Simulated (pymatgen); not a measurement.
# NaZnSO₄F: X-ray and neutron lines compared

NaZnSO₄F in the monoclinic space group C2/c, with a = 6.828 Å, b = 8.685 Å, c = 7.246 Å and β = 113.8° (computed by DFT). The two patterns below are simulations from the same structure, for X-rays of 0.1173 Å and neutrons of 1 Å (without magnetic scattering). The axis Q = 4π sin θ/λ doesn’t depend on the wavelength, so lines of the same planes stand at the same place.

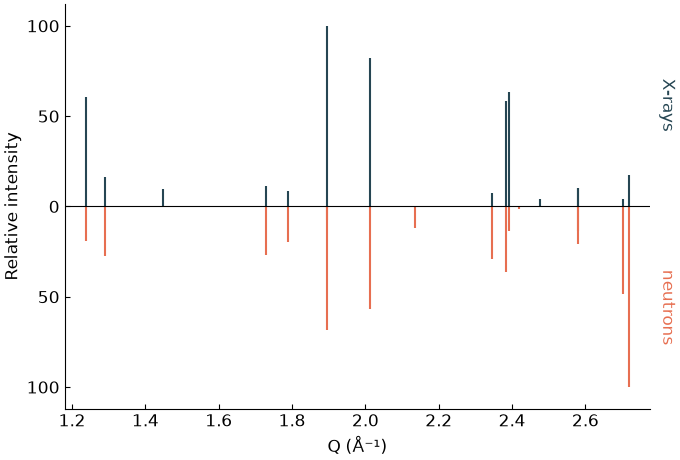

In the range that both cover, (112̄) (d = 3.316 Å) is the strongest line with X-rays and (131) (d = 2.312 Å) with neutrons. (131) goes from 17 % with X-rays to 100 % with neutrons. (130) goes from 64 % with X-rays to 14 % with neutrons. X-rays scatter from electrons, so Zn with 30 of them outweighs O with 8, and the atoms' scattering falls off towards high Q. Neutrons scatter from nuclei, without such a fall-off, and with scattering lengths that have nothing to do with the number of electrons: 5.7 fm for Zn, 2.8 fm for S, 3.6 fm for Na, 5.7 fm for F and 5.8 fm for O. The X-ray pattern was computed with the atoms at rest, the neutron pattern with B factors of 1.2 to 2.2 Å². Both patterns are scaled to their strongest line in the range shown; lines under about 0.5 % are missing. Whether NaZnSO₄F takes this structure at room conditions isn't tested here.

Wall times of the underlying runs (pymatgen, NaZnSO4F), all on 1 thread of Arm Neoverse V1, shared host:

| run | wall time |
| --- | --- |
| X-ray powder pattern | 1.5 s |
| neutron powder pattern | 1.5 s |
